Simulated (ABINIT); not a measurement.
## Beyond one shot: GaP (F-43m)

How far does self-consistency move the gap of GaP (F-43m)?

Program: ABINIT 10.8.3. Level of theory: PBE and many-body steps on it, plane waves. Results are calculated unless marked as measured.

**The experiments to reproduce.**

- Gap 2.25 ± 0.04 eV: optical gap from Tauc plot (fundamental, indirect); spectroscopic ellipsometry, Tauc-Lorentz fit and Tauc plot; 300 K; film (GaP layer on Si reference sample) on Si (“Assessment of GaPSb/Si tandem material association properties for photoelectrochemical cells”, 2020, arxiv:2002.02774).

**1. The structure**

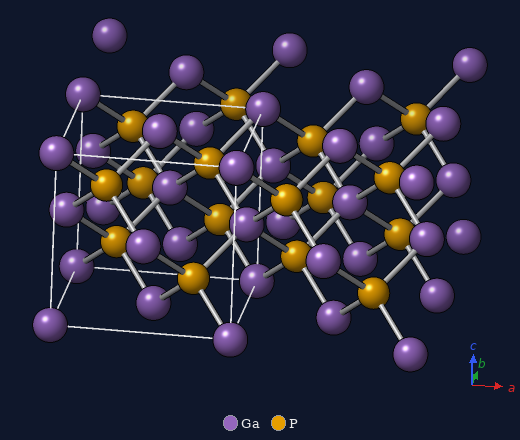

The starting structure, seen slightly off an axis (gallium purple, phosphorus orange). 2×2×1 cells are drawn. This picture shows the conventional cell, with its axes. Bonds to atoms that aren't drawn are left out. Some periodic images of atoms are drawn too.

The cell and positions come from the Crystallography Open Database and are kept as given unless a step says otherwise.

**2. Empty states on the mesh, 4×4×4 mesh, 84 bands**

This step: ABINIT 10.8.3; DFT, PBE, plane waves, norm-conserving pseudopotentials.

The sums over transitions need many empty states on a uniform mesh; this step solves for them.

run.abi

```
acell 3*1.0 Angstrom
rprim 
  0.000000000000 2.725250000000 2.725250000000
  2.725250000000 0.000000000000 2.725250000000
  2.725250000000 2.725250000000 0.000000000000
ntypat 2
znucl 31 15
natom 2
typat 1 2
xred 
  0.000000000000 0.000000000000 0.000000000000
  0.250000000000 0.250000000000 0.250000000000
pp_dirpath "pseudos"
pseudos "Ga.upf, P.upf"
ecut 45
ngkpt 4 4 4
nshiftk 1
shiftk 0 0 0
kptopt 1
chksymbreak 0
iscf -2
irdden 1
istwfk *1
nband 84
nbdbuf 6
tolwfr 1e-09
nstep 60
prtvol 0
indata_prefix "in"
outdata_prefix "out"
tmpdata_prefix "tmp"
```

The run is started by

```console
$ OMP_NUM_THREADS=1 mpirun -n 4 abinit run.abi > log
```

Numbers of over 12 decimals in the logs are rounded to 6 here.

Output:

```text
.Version 10.8.3 of ABINIT. v10.8.2 released Aug 2026.

 Symmetries : space group F-4 3 m (#216); Bravais cF (face-center cubic)
[... echo of the input left out ...]
== DATASET  1 ==================================================================
-   mpi_nproc: 4, omp_nthreads: 1 (-1 if OMP is not activated)

--- !DatasetInfo
iteration_state: {dtset: 1, }
dimensions: {natom: 2, nkpt: 8, mband: 84, nsppol: 1, nspinor: 1, nspden: 1, mpw: 3972, }
cutoff_energies: {ecut:  45.0, pawecutdg:  -1.0, }
[...]
2.14003    2.14003    2.22649    2.39493    2.59756    2.59756    2.68452    2.68452
   2.68452    2.79706    2.79706    2.79707    2.86578    2.99901    2.99901    2.99901
   3.01934    3.01934    3.22170    3.22446
 prteigrs : prtvol=0 or 1, do not print more k-points.

== END DATASET(S) ==============================================================
================================================================================

 -outvars: echo values of variables after computation  --------
            nband          84
             nkpt           8
          spgroup         216
 [... the other variables as echoed above ...]

 Calculation completed.
```

Wall time 18 s (4 MPI ranks of Intel Xeon Platinum 8559C (Emerald Rapids), shared host); peak memory 0.34 GiB.

This step gave:

| Item | Value |
| --- | --- |
| gap | 1.653 eV |
| k of the valence top | 0, 0, 0 |
| k of the conduction bottom | 0.5, 0.5, 0 |
| least direct gap | 1.809 eV |
| k points computed | 8 |
| lowest point of the top converged band, above the valence top | 68.0696 eV |

On this mesh the gap is 1.653 eV.

The density comes from a self-consistent run that is not shown.

**3. Screening, 4×4×4 mesh, 78 bands, screening to 136.1 eV**

The RPA dielectric matrix is built and inverted for each q.

This step: RPA screening on PBE, plane waves, norm-conserving pseudopotentials.

run.abi, as its differences from that of step 2:

```diff
@@ -20,10 +20,11 @@
 chksymbreak 0
-iscf -2
-irdden 1
 istwfk *1
-nband 84
-nbdbuf 6
-tolwfr 1e-09
-nstep 60
-prtvol 0
+occopt 1
+irdwfk 1
+optdriver 3
+nband 78
+ecuteps 5
+inclvkb 2
+awtr 1
+symchi 1
 indata_prefix "in"
```

Output:

```text
.Version 10.8.3 of ABINIT. v10.8.2 released Aug 2026.

 Symmetries : space group F-4 3 m (#216); Bravais cF (face-center cubic)
[... echo of the input left out ...]
== DATASET  1 ==================================================================
-   mpi_nproc: 4, omp_nthreads: 1 (-1 if OMP is not activated)

--- !DatasetInfo
iteration_state: {dtset: 1, }
dimensions: {natom: 2, nkpt: 8, mband: 78, nsppol: 1, nspinor: 1, nspden: 1, mpw: 3972, }
cutoff_energies: {ecut:  45.0, pawecutdg:  -1.0, }
electrons: {nelect:   2.60000000E+01, charge:   0.00000000E+00, occopt:   1.00000000E+00, tsmear:   1.00000000E-02, }

 SCREENING: Calculation of the susceptibility and dielectric matrices

 Based on a program developped by R.W. Godby, V. Olevano, G. Onida, and L. Reining.
 Incorporated in ABINIT by V. Olevano, G.-M. Rignanese, and M. Torrent.
.Using double precision arithmetic ; gwpc =  8

[... cell and pseudopotentials left out ...]
--------------------------------------------------------------------------------

 ==== K-mesh for the wavefunctions ====
 Number of points in the irreducible wedge :     8
[... list of points left out ...]
 Together with 24 symmetry operations and time-reversal symmetry
 yields    64 points in the full Brillouin Zone.

 ==== Q-mesh for the screening function ====
 Number of points in the irreducible wedge :     8
[... list of points left out ...]
 Together with 24 symmetry operations and time-reversal symmetry
 yields    64 points in the full Brillouin Zone.

 setmesh: FFT mesh size selected  =    30x   30x   30
          total number of points  =        27000

 vcoul_init : cutoff-mode = AUXILIARY_FUNCTION
 q-points for optical limit:   1
     1)      0.000010    0.000020    0.000030

- screening: taking advantage of time-reversal symmetry
- Maximum band index for partially occupied states nbvw = 13
- Remaining bands to be divided among processors   nbcw = 65
- Number of bands treated by each node ~16

 Number of electrons calculated from density =   26.0000; Expected =   26.0000
 average of density, n =  0.095176
 r_s =    1.3587
 omega_plasma =   29.7591 [eV]

 calculating chi0 at frequencies [eV] :
  1    0.000000E+00    0.000000E+00
  2    0.000000E+00    2.975908E+01

--------------------------------------------------------------------------------
  q-point number  1        q = ( 0.000000, 0.000000, 0.000000) [r.l.u.]
--------------------------------------------------------------------------------
[... chi0 elements left out ...]
 For q-point:  0.000010 0.000020 0.000030
  dielectric constant =  18.1084
  dielectric constant without local fields =  19.7098

  Average fulfillment of the sum rule on Im[epsilon] for q-point    1 :     38.24  [%]
[... wings left out ...]
  q-point number  2        q = ( 0.250000, 0.000000, 0.000000) [r.l.u.]
--------------------------------------------------------------------------------
[... chi0 elements left out ...]
  Average fulfillment of the sum rule on Im[epsilon] for q-point    2 :     44.72  [%]

 [... 6 further q-points ...]
```

It took 17 s on 4 MPI ranks; peak memory 0.81 GiB.

This step gave:

- ε∞ with local fields, on this mesh, along the program's q direction: 18.11
- the same without local fields: 19.71
- plasma frequency: 29.76 eV
- plane waves in the screening matrix: 137

Local fields lower ε∞ by 8 %. On a Γ-centred mesh this coarse the value itself is usually too large, while a short band sum pulls it down.

**4. G0W0**

The self-energy is evaluated for the states that the input lists, and the levels follow from it, in one-shot runs by the linearised quasiparticle equation.

This step: G0W0 on PBE, plane waves, norm-conserving pseudopotentials.

run.abi, as its differences from that of step 3:

```diff
@@ -23,8 +23,17 @@
 irdwfk 1
-optdriver 3
+optdriver 4
 nband 78
+gwcalctyp 0
+ecutsigx 45
+symsigma 1
+nkptgw 2
+kptgw 
+  0.0000000000 0.0000000000 0.0000000000
+  0.5000000000 0.5000000000 0.0000000000
+bdgw 
+  11 17
+  12 15
 ecuteps 5
-inclvkb 2
-awtr 1
-symchi 1
+irdscr 1
+ppmodel 1
 indata_prefix "in"
```

Output:

```text
.Version 10.8.3 of ABINIT. v10.8.2 released Aug 2026.

 Symmetries : space group F-4 3 m (#216); Bravais cF (face-center cubic)
[... echo of the input left out ...]
== DATASET  1 ==================================================================
-   mpi_nproc: 4, omp_nthreads: 1 (-1 if OMP is not activated)

--- !DatasetInfo
iteration_state: {dtset: 1, }
dimensions: {natom: 2, nkpt: 8, mband: 78, nsppol: 1, nspinor: 1, nspden: 1, mpw: 3972, }
cutoff_energies: {ecut:  45.0, pawecutdg:  -1.0, }
electrons: {nelect:   2.60000000E+01, charge:   0.00000000E+00, occopt:   1.00000000E+00, tsmear:   1.00000000E-02, }

 SIGMA: Calculation of the GW corrections

 Based on a program developped by R.W. Godby, V. Olevano, G. Onida, and L. Reining.
 Incorporated in ABINIT by V. Olevano, G.-M. Rignanese, and M. Torrent.
.Using double precision arithmetic ; gwpc =  8

[... cell and pseudopotentials left out ...]
--------------------------------------------------------------------------------

 ==== K-mesh for the wavefunctions ====
 Number of points in the irreducible wedge :     8
[... list of points left out ...]
 Together with 24 symmetry operations and time-reversal symmetry
 yields    64 points in the full Brillouin Zone.

 ==== Q-mesh for screening function ====
 Number of points in the irreducible wedge :     8
[... list of points left out ...]
 Together with 24 symmetry operations and time-reversal symmetry
 yields    64 points in the full Brillouin Zone.

 vcoul_init : cutoff-mode = AUXILIARY_FUNCTION
 q-points for optical limit:   1
     1)      0.000010    0.000020    0.000030
 setmesh: FFT mesh size selected  =    45x   45x   45
          total number of points  =        91125

 Number of electrons calculated from density =   26.0000; Expected =   26.0000
 average of density, n =  0.095176
 r_s =    1.3587
 omega_plasma =   29.7591 [eV]

 === KS Band Gaps ===
  >>>> For spin  1
   Minimum direct gap =   1.8094 [eV], located at k-point      :   0.0000  0.0000  0.0000
   Fundamental gap    =   1.6525 [eV], Top of valence bands at :   0.0000  0.0000  0.0000
                                       Bottom of conduction at :   0.5000  0.5000  0.0000
 SIGMA fundamental parameters:
 PLASMON POLE MODEL  1
 number of plane-waves for SigmaX                 3839
 number of plane-waves for SigmaC and W            137
 number of plane-waves for wavefunctions          3839
 number of bands                                    78
 number of independent spin polarizations            1
 number of spinorial components                      1
 number of k-points in IBZ                           8
 number of q-points in IBZ                           8
 number of symmetry operations                      24
 number of k-points in BZ                           64
 number of q-points in BZ                           64
 number of frequencies for dSigma/dE                 9
 frequency step for dSigma/dE [eV]                0.25
 number of omega for Sigma on real axis              0
 max omega for Sigma on real axis  [eV]           0.00
 zcut for avoiding poles [eV]                     0.10

 EPSILON^-1 parameters (SCR file):
 dimension of the eps^-1 matrix on file            137
 dimension of the eps^-1 matrix used               137
 number of plane-waves for wavefunctions          3839
 number of bands                                    78
 number of q-points in IBZ                           8
 number of frequencies                               2
 number of real frequencies                          1
 number of imag frequencies                          1

 matrix elements of self-energy operator (all in [eV])

 Perturbative Calculation

--- !SelfEnergy_ee
iteration_state: {dtset: 1, }
kpoint     : [   0.000,    0.000,    0.000, ]
spin       : 1
KS_gap     :    1.809
QP_gap     :    2.680
Delta_QP_KS:    0.871
data: !SigmaeeData |
     Band     E0 <VxcDFT>   SigX SigC(E0)      Z dSigC/dE  Sig(E)    E-E0       E
       11   5.227 -13.290 -15.271   1.339   0.784  -0.276 -13.793  -0.503   4.724
       12   5.227 -13.290 -15.271   1.339   0.784  -0.276 -13.793  -0.503   4.724
       13   5.227 -13.290 -15.271   1.339   0.784  -0.276 -13.793  -0.503   4.724
       14   7.037 -12.704  -8.093  -4.146   0.791  -0.264 -12.337   0.368   7.404
       15   9.112 -11.361  -6.717  -4.187   0.794  -0.259 -10.998   0.363   9.475
       16   9.112 -11.361  -6.717  -4.187   0.794  -0.259 -10.998   0.363   9.475
       17   9.112 -11.361  -6.717  -4.187   0.794  -0.259 -10.998   0.363   9.475

--- !SelfEnergy_ee
iteration_state: {dtset: 1, }
kpoint     : [   0.500,    0.500,    0.000, ]
spin       : 1
KS_gap     :    4.338
QP_gap     :    4.991
Delta_QP_KS:    0.654
data: !SigmaeeData |
     Band     E0 <VxcDFT>   SigX SigC(E0)      Z dSigC/dE  Sig(E)    E-E0       E
       12   2.542 -11.795 -14.741   2.127   0.775  -0.290 -12.430  -0.635   1.907
       13   2.542 -11.795 -14.741   2.127   0.775  -0.290 -12.430  -0.635   1.907
       14   6.880  -9.776  -5.923  -3.830   0.808  -0.237  -9.758   0.018   6.898
       15   7.048 -10.956  -6.909  -3.838   0.802  -0.247 -10.788   0.167   7.215

== END DATASET(S) ==============================================================
================================================================================

 -outvars: echo values of variables after computation  --------
           etotal      0.0000000000E+00
            nband          78
             nkpt           8
          spgroup         216
 [... the other variables as echoed above ...]

 Calculation completed.
```

The job ended after 5.2 s (4 MPI ranks; peak memory 0.71 GiB).

This step gave:

```
G0W0 gap on the points computed              : 2.174 eV
starting gap on the mesh                     : 1.653 eV
k of the valence top                         : 0, 0, 0
k of the conduction bottom                   : 0.5, 0.5, 0
Z at the valence top                         : 0.784
Z at the conduction bottom                   : 0.808
least direct G0W0 gap on the computed points : 2.680 eV
```

The gap on the mesh goes from 1.65 eV to 2.17 eV, a correction of +0.52 eV.

**5. QSGW, cycle 1**

This step: QSGW on PBE, plane waves, norm-conserving pseudopotentials.

run.abi, as its differences from that of step 4:

```diff
@@ -25,12 +25,24 @@
 nband 78
-gwcalctyp 0
+gwcalctyp 28
 ecutsigx 45
-symsigma 1
-nkptgw 2
+symsigma 0
+nkptgw 8
 kptgw 
   0.0000000000 0.0000000000 0.0000000000
+  0.2500000000 0.0000000000 0.0000000000
+  0.5000000000 0.0000000000 0.0000000000
+  0.2500000000 0.2500000000 0.0000000000
+  0.5000000000 0.2500000000 0.0000000000
+  -0.2500000000 0.2500000000 0.0000000000
   0.5000000000 0.5000000000 0.0000000000
+  -0.2500000000 0.5000000000 0.2500000000
 bdgw 
-  11 17
-  12 15
+  11 23
+  11 23
+  11 23
+  11 23
+  11 23
+  11 23
+  11 23
+  11 23
 ecuteps 5
@@ -38,2 +50,3 @@
 ppmodel 1
+rhoqpmix 0.3
 indata_prefix "in"
```

Output:

```text
.Version 10.8.3 of ABINIT. v10.8.2 released Aug 2026.

 Symmetries : space group F-4 3 m (#216); Bravais cF (face-center cubic)
[... echo of the input left out ...]
== DATASET  1 ==================================================================
-   mpi_nproc: 4, omp_nthreads: 1 (-1 if OMP is not activated)

--- !DatasetInfo
iteration_state: {dtset: 1, }
dimensions: {natom: 2, nkpt: 8, mband: 78, nsppol: 1, nspinor: 1, nspden: 1, mpw: 3972, }
cutoff_energies: {ecut:  45.0, pawecutdg:  -1.0, }
electrons: {nelect:   2.60000000E+01, charge:   0.00000000E+00, occopt:   1.00000000E+00, tsmear:   1.00000000E-02, }

 SIGMA: Calculation of the GW corrections

 Based on a program developped by R.W. Godby, V. Olevano, G. Onida, and L. Reining.
 Incorporated in ABINIT by V. Olevano, G.-M. Rignanese, and M. Torrent.
.Using double precision arithmetic ; gwpc =  8

[... cell and pseudopotentials left out ...]
--------------------------------------------------------------------------------

 ==== K-mesh for the wavefunctions ====
 Number of points in the irreducible wedge :     8
[... list of points left out ...]
 Together with 24 symmetry operations and time-reversal symmetry
 yields    64 points in the full Brillouin Zone.

 ==== Q-mesh for screening function ====
 Number of points in the irreducible wedge :     8
[... list of points left out ...]
 Together with 24 symmetry operations and time-reversal symmetry
 yields    64 points in the full Brillouin Zone.

 vcoul_init : cutoff-mode = AUXILIARY_FUNCTION
 q-points for optical limit:   1
     1)      0.000010    0.000020    0.000030
 setmesh: FFT mesh size selected  =    45x   45x   45
          total number of points  =        91125

 Number of electrons calculated from density =   26.0000; Expected =   26.0000
[...]
--- !SelfEnergy_ee
iteration_state: {dtset: 1, }
kpoint     : [  -0.250,    0.500,    0.250, ]
spin       : 1
KS_gap     :    8.123
QP_gap     :    9.056
Delta_QP_KS:    0.932
data: !SigmaeeData |
     Band     E_DFT   <VxcDFT>   E(N-1)  <Hhartree>   SigX  SigC[E(N-1)]    Z     dSigC/dE  Sig[E(N)]  DeltaE  E(N)_pert E(N)_diago
[...]
22    21.841    -9.284    21.841    31.124    -2.685    -6.687     1.000     0.000    -9.372    -0.088    21.753    21.776
       23    23.973   -10.522    23.973    34.494    -3.770    -7.084     1.000     0.000   -10.854    -0.332    23.641    23.665

 New Fermi energy :        2.109096E-01 Ha ,    5.739142E+00 eV

 === QP Band Gaps ===
  >>>> For spin  1
   Minimum direct gap =   2.8874 [eV], located at k-point      :   0.0000  0.0000  0.0000
   Fundamental gap    =   2.3073 [eV], Top of valence bands at :   0.0000  0.0000  0.0000
                                       Bottom of conduction at :   0.5000  0.5000  0.0000

 writing QP data on file : out_QPS

 Convergence of QP corrections
 >>>>> For spin  1 <<<<<
.  kptgw no:  1; Maximum DeltaE = (     NaN     NaN) for band index:  1
.  kptgw no:  2; Maximum DeltaE = (   0.465  -0.000) for band index:  1
.  kptgw no:  3; Maximum DeltaE = (   0.393  -0.000) for band index:  1
.  kptgw no:  4; Maximum DeltaE = (   0.389   0.000) for band index:  2
.  kptgw no:  5; Maximum DeltaE = (   0.243   0.000) for band index:  1
.  kptgw no:  6; Maximum DeltaE = (   0.336  -0.000) for band index:  2
.  kptgw no:  7; Maximum DeltaE = (   0.366  -0.000) for band index:  1
.  kptgw no:  8; Maximum DeltaE = (   0.209  -0.000) for band index:  2

== END DATASET(S) ==============================================================
================================================================================

 -outvars: echo values of variables after computation  --------
           etotal      0.0000000000E+00
            nband          78
             nkpt           8
          spgroup         216
 [... the other variables as echoed above ...]

 Calculation completed.
```

Wall time 93 s (4 MPI ranks); peak memory 1.3 GiB; 6.2 min of CPU time.

This step gave:

```yaml
quasiparticle_gap_on_the_mesh: 2.307 eV
gap_of_the_density_functional_on_the_mesh: 1.653 eV
k_of_the_valence_top: 0, 0, 0
k_of_the_conduction_bottom: 0.5, 0.5, 0
z_at_the_valence_top: 1
z_at_the_conduction_bottom: 1
least_direct_quasiparticle_gap_on_the_computed_points: 2.887 eV
```

Against G0W0 in ABINIT (4×4×4 mesh, 78 bands, screening to 136.1 eV, Godby-Needs plasmon pole), the gap moves by +0.133 eV.

(Part 1 of 3 ends here.)

[Paths, hosts, dates, memory and timing lines, banners, echoed tables and standing remarks are left out of the program output.]

[Logs are printed without paths, hosts, clocks, repeated set-up lines and the standing remarks that a program may print on its own settings, such as how far it seeks lower states.]

[Runs of the session that timed out or met a known fault of the program may be left out.]

[Hosts, paths, dates, database ids (printed as entryN), source tags and the programs' standing remarks are cut or masked in the printed files.]

[G0W0 gaps are taken among the corrected bands and points alone; a level outside them can change the order at an edge.]

[Where the unnamed code stands beside ABINIT at settings called matched, ABINIT's density can come from a denser mesh and the files from another edition; pairs whose starting gaps differed by over 0.03 eV were left out, so agreement reads better than it is.]
